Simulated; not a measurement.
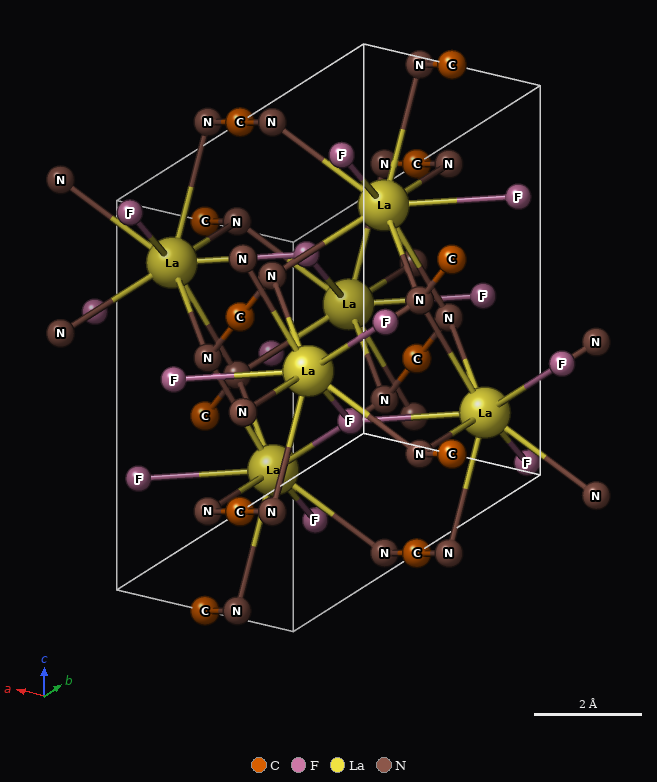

Figure 1. The structure as given in the input (ball-and-stick view of the cell 2 times as large as that of the calculation, set on its symmetry axes, seen at an oblique angle; bonded neighbours outside the cell are drawn too).

## Single-point calculation, with input and output: LaCN$_{2}$F

- system: LaCN$_{2}$F (Cmcm, 10 atoms in the cell)
- method: DFT, PBE, plane waves, PAW, no spin polarisation

The structure derives from a Materials Project entry.

Input
```yaml
crystal:
  lattice:
    - [1.9337259693, -4.4340750569, 0.0]
    - [1.9337259693, 4.4340750569, 0.0]
    - [0.0, 0.0, 7.8932113451]
  atoms:
    - { symbol: C, position: [0.5, 0.5, 0.5] }
    - { symbol: C, position: [0.5, 0.5, 0.0] }
    - { symbol: F, position: [0.0885407218, 0.9114592782, 0.75] }
    - { symbol: F, position: [0.9114592782, 0.0885407218, 0.25] }
    - { symbol: La, position: [0.223830862, 0.776169138, 0.25] }
    - { symbol: La, position: [0.776169138, 0.223830862, 0.75] }
    - { symbol: "N", position: [0.6305069179, 0.3694930821, 0.0528590578] }
    - { symbol: "N", position: [0.3694930821, 0.6305069179, 0.5528590578] }
    - { symbol: "N", position: [0.6305069179, 0.3694930821, 0.4471409422] }
    - { symbol: "N", position: [0.3694930821, 0.6305069179, 0.9471409422] }
  symmetry: { detect: false }
basis:
  ecutwfc: 420
kpoints:
  mp_grid: { grid: [6, 6, 4] }
hamiltonian:
  xc: pbe
scf:
  occupations: { method: gaussian, width: 0.02 }
output:
  forces: true
  eigenvalues: true
  stress: true
```

Hardware: 8 threads of Arm Neoverse V1, 24 GiB of memory available, shared host.

Run as:
```bash
dft run input.yaml --threads 8 --pin off --max-ram 14336MiB --backend cpu --events-out ev --progress --plain --runs-dir out
```

The program's output
```
Engine: dft, aarch64-unknown-linux-gnu
Pseudopotentials: kind: paw
Pseudopotential: C, paw, valence charge 4, recommended cutoff 420 eV (normal), C.paw
Pseudopotential: F, paw, valence charge 7, recommended cutoff 420 eV (normal), F.paw
Pseudopotential: La, paw, valence charge 11, recommended cutoff 420 eV (normal), La.paw
Pseudopotential: N, paw, valence charge 5, recommended cutoff 420 eV (normal), N.paw
Functional definition: PBE
  parameter kappa = 0.804
  parameter beta = 0.06672455060314922
  exchange = pbe_x(kappa = kappa, mu = beta*pi^2/3)
  correlation = pbe_c(beta = beta)
Crystal: 10 atoms, lattice volume = 135.357 Å³
Basis set: ecut = 420 eV, 2651 PW (Γ), exchange–correlation on 72×72×108 points (8 copies of the dense FFT grid, shifted against one another)
Bands: 42, of which v1, the nominal top of the filled ones, is band 32 counted from 1 (31 counted from 0)
Symmetry: 1 space group operations
k-points: 76 of 144 (time reversal used)
Non-local potential: C, projectors of the file, l = 0: 2, l = 1: 2, l = 2: 1
Non-local potential: F, projectors of the file, l = 0: 2, l = 1: 2, l = 2: 1
Non-local potential: La, projectors of the file, l = 0: 3, l = 1: 2, l = 2: 2, l = 3: 3
Non-local potential: N, projectors of the file, l = 0: 2, l = 1: 2, l = 2: 1
PAW form: soft (Blöchl's): semilocal exchange-correlation on the pseudo side does not see the compensation charge
PAW one-centre angular grid: C, 110 points (default); XC on 64 Gauss nodes
PAW one-centre angular grid: F, 110 points (default); XC on 64 Gauss nodes
PAW one-centre angular grid: La, 590 points (default); XC on 64 Gauss nodes
PAW one-centre angular grid: N, 110 points (default); XC on 64 Gauss nodes
Initial density: superposition of atomic densities (neutral atoms: chi_scale 0, normalization atom), corrected by the library's trained network
Initial wavefunctions: pseudopotential atomic-orbital guess
Functional: x = pbe(κ = 0.804, μ = 0.2195149727645171), c = pbe(β = 0.06672455060314922)
SCF iter   1: F=—  HF=-16165.981886 eV  |F-HF|=—  |Δ(HF+E_count)|=         —  Δρ=3.18e-3  dr2=6.68e-3  ethr=1.77e-3  ⟨swp⟩=4.4  Hψ=12649  notcnv=0
preconditioner: auto → Resta (q_TF=auto, 2.408 Å⁻¹)  ε∞=5.0  [insulator: Δε(μ)=2.692 eV  Ē_g=12.383 eV  σ=0.020 eV  W_gap=1.00  n_scr=36 (ndim 8)  ℏωp=24.7 eV  f_vac=0.013  D(μ)=0.00/eV (n_scr^D=0)  ε∞_Penn≈5.0]
SCF iter   2: F=—  HF=-16165.987982 eV  |F-HF|=—  |Δ(HF+E_count)|=   6.10e-3  Δρ=1.77e-3  dr2=1.52e-3  ethr=1.04e-5  ⟨swp⟩=3.3  Hψ=7197  notcnv=0  defer=191
SCF iter   3: F=—  HF=-16165.990506 eV  |F-HF|=—  |Δ(HF+E_count)|=   2.52e-3  Δρ=6.75e-4  dr2=3.57e-4  ethr=2.37e-6  ⟨swp⟩=2.5  Hψ=5415  notcnv=0  defer=191
SCF iter   4: F=—  HF=-16165.990660 eV  |F-HF|=—  |Δ(HF+E_count)|=   1.54e-4  Δρ=1.52e-4  dr2=1.98e-5  ethr=5.58e-7  ⟨swp⟩=2.0  Hψ=5255  notcnv=0  defer=191
SCF iter   5: F=—  HF=-16165.990644 eV  |F-HF|=—  |Δ(HF+E_count)|=   1.59e-5  Δρ=6.72e-5  dr2=4.21e-6  ethr=3.09e-8  ⟨swp⟩=2.0  Hψ=5163  notcnv=0  defer=191
SCF iter   6: F=—  HF=-16165.990647 eV  |F-HF|=—  |Δ(HF+E_count)|=   2.91e-6  Δρ=1.91e-5  dr2=3.58e-7  ethr=6.58e-9  ⟨swp⟩=2.0  Hψ=5352  notcnv=0  defer=191
SCF iter   7: F=-16165.990647 eV  HF=-16165.990647 eV  |F-HF|=3.99e-8  |Δ(HF+E_count)|=   4.99e-7  Δρ=4.36e-6  dr2=1.83e-8  ethr=1.56e-10  ⟨swp⟩=10.7  Hψ=15376  notcnv=0
SCF 1 converged in 7 iterations: F = -16165.990647 eV  dr2 = 1.83e-8
  greatest PAW one-centre occupation: 0.973 electrons in one spin orbital (limit 2), on the La atom at site 4 (counted from 0), in its partial waves of l = 0
SCF converged after 7 iterations
Free energy (F): -16165.990647 eV
Harris-Foulkes:  -16165.990647 eV  (|F-HF|=3.99e-8)
Internal energy: -16165.990647 eV  (E = F + TS)
E sigma→0 (E₀):  -16165.990647 eV
Fermi energy:    9.154314 eV
--- Per-component energies (eV) ---
  E_band       = -156.250779
  E_kinetic    = 1494.517932
  E_local      = -2875.910471  (includes V_loc(G=0)·N_el)
  E_nonlocal   = 580.220574
  E_hartree    = 958.226795
  E_xc         = -772.155818
  E_vxc        = -920.041179  (∫ρ·V_xc dr)
  E_paw        = -11942.996843  (= ΣΔE_a)
  E_vpaw       = -351.493571  (= ΣTr[D̂ρ^β])
  E_aug_tail   = 0.004516  (compensation charges beyond the density's cutoff)
  E_ewald      = -3607.897332
  E_smearing   = -0.000000  (= −TS)
  E_closure    = -0.000000  (closes the sum)
  Σ components = -16165.990647   (vs F -16165.990647, Δ=0.00e0)
--- Forces (eV/Å), atoms counted from 1 ---
  atom   1  C      0.00000001     0.00000007    -0.00000010
  atom   2  C     -0.00000000     0.00000132    -0.00000035
  atom   3  F      0.00000001     0.00003111     0.00000064
  atom   4  F      0.00000001    -0.00003119    -0.00000053
  atom   5  La     0.00000002     0.00073962     0.00000189
  atom   6  La    -0.00000002    -0.00073946    -0.00000166
  atom   7  N     -0.00000004     0.00174188    -0.00057491
  atom   8  N      0.00000003    -0.00175095    -0.00057971
  atom   9  N     -0.00000001     0.00175028     0.00057843
  atom  10  N     -0.00000001    -0.00174285     0.00057646
  max |Σ_I F_I| component: 1.69e-7 eV/Å
--- Stress (GPa, compression-positive) ---
       -0.001219      -0.000000       0.000000
       -0.000000       0.003439      -0.000009
        0.000000      -0.000009       0.007447
  P = ⅓ Tr σ = 0.0032 GPa (0.032 kbar)
--- Band table (eV; the first three rows and the last of 76) ---
  k-point 0: bands = ["-23.4599", "-23.4305", "-14.2142", "-14.2029", "-10.4421", "-10.0642", "-8.4982", "-8.0521", "-7.1386", "-6.9720", "-6.9001", "-6.8364", "-6.7984", "-6.5673", "1.2038", "2.4554", "2.5808", "2.8016", "2.9804", "3.1613", "3.4273", "3.8574", "4.0623", "4.1336", "4.4746", "4.7763", "4.8375", "5.0948", "5.6643", "5.8312", "6.4670", "6.9342", "11.1061", "11.2786", "11.3333", "11.3491", "11.3704", "11.3726", "11.3779", "11.3847", "11.3973", "11.4092"]
  k-point 1: bands = ["-23.4557", "-23.4348", "-14.2126", "-14.2047", "-10.3899", "-10.1230", "-8.4495", "-8.1444", "-7.0526", "-6.9193", "-6.8909", "-6.8459", "-6.8323", "-6.6235", "1.3331", "2.1226", "2.7111", "2.8545", "3.0791", "3.1892", "3.2456", "3.7919", "4.0718", "4.3764", "4.5215", "4.6627", "4.7994", "4.9797", "5.8221", "5.9925", "6.3761", "6.7601", "11.1394", "11.2552", "11.3247", "11.3424", "11.3461", "11.3594", "11.3676", "11.3981", "11.4148", "11.4278"]
  k-point 2: bands = ["-23.4452", "-23.4452", "-14.2088", "-14.2088", "-10.2597", "-10.2597", "-8.3157", "-8.3157", "-6.9225", "-6.9225", "-6.8685", "-6.8685", "-6.7700", "-6.7700", "1.6768", "1.6768", "2.8932", "2.8932", "3.0095", "3.0095", "3.4943", "3.4943", "4.3961", "4.3961", "4.5620", "4.5620", "4.7912", "4.7912", "6.1273", "6.1273", "6.3683", "6.3683", "11.2021", "11.2021", "11.3233", "11.3233", "11.3374", "11.3374", "11.3911", "11.3911", "11.4314", "11.4314"]
  k-point 75: bands = ["-23.4289", "-23.4288", "-14.3383", "-14.3383", "-10.0955", "-10.0955", "-8.6837", "-8.6837", "-6.9007", "-6.9007", "-6.7872", "-6.7872", "-6.4788", "-6.4787", "2.1909", "2.1909", "2.6188", "2.6188", "3.1409", "3.1409", "3.1496", "3.1496", "4.0393", "4.0393", "4.1632", "4.1632", "4.7787", "4.7787", "7.1222", "7.1222", "7.2300", "7.2300", "10.9301", "10.9301", "11.2757", "11.2757", "11.3117", "11.3117", "11.4315", "11.4315", "11.4395", "11.4395"]
```

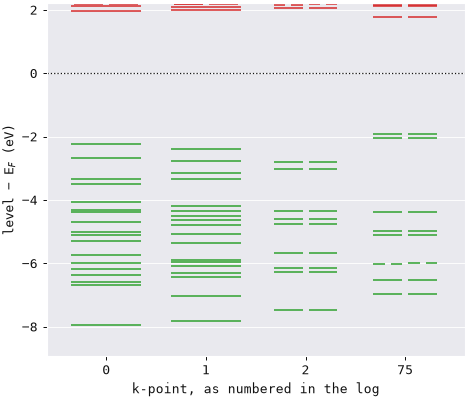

Figure 2. Kohn–Sham levels near the Fermi level (dotted) at the few k-points that the log prints; levels within 0.02 eV of each other stand side by side. Among these points the highest filled and lowest empty levels are 3.70 eV apart; the gap on the full mesh, 2.67 eV, has an edge at a point that isn't printed.

Summary

- outcome: converged
- space group (tolerance 0.01 Å): Cmcm (63)
- electrons treated: 64
- free energy: −16165.9906 eV
- Fermi energy: 9.154 eV
- gap on the k-point mesh: 2.67 eV
- pressure: 0.00 GPa
- largest force (length of the vector): 0.002 eV/Å
- wall time: 5 s (CPU time 38 s)
- peak memory: 0.75 GiB

Notes

Settings chosen away from the usual ones: crystal.symmetry set to {"detect": false}.
